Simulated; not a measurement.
# LiC: p-type power factor against doping

LiC, orthorhombic, space group Immm (No. 71); a = 3.652 Å, b = 4.831 Å and c = 5.434 Å, at 300 K. The bands were computed in the unnamed code with PBEsol on 12 × 12 × 12 k-points. Transport follows from them with one relaxation time τ for all states and with bands that stay as they are when carriers are added. The run uses the measured cell.

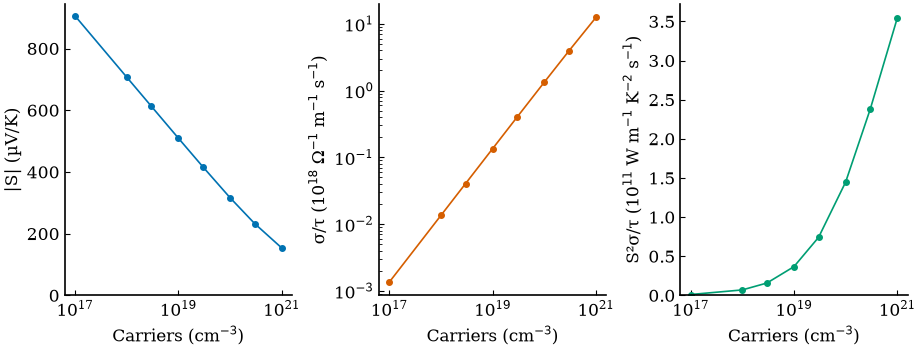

|S| falls with doping while the conductivity rises, so their combination S²σ has a best doping. Here S²σ/τ still rises at 10²¹ cm⁻³, the heaviest doping shown, where |S| is 154 µV/K. To turn this into a power factor one needs τ, which these bands don't give: with τ = 10 fs it would be 35 µW cm⁻¹ K⁻². Whether the crystal can be doped that far is another question.

Measured cost of this study's runs, whether or not they are used above (unnamed code, PBEsol, LiC, 4 atoms, cutoff 420 eV), all on 4 threads of Arm Neoverse V2, shared host:

| run | k-mesh | dense mesh | runs | wall time |
| --- | --- | --- | --- | --- |
| SCF | 6×6×6 | – | 1 | 0.51 s |
| relaxation of atoms | 8×8×8 | – | 1 | 3.2 s |
| SCF, dense-mesh levels and bands, from a saved state | 8×8×8 | 12×12×12 | 1 | 2.6 s |
| SCF and states at listed k-points, from a saved state | 8×8×8 | – | 3 | 1.1 to 2.2 s each |
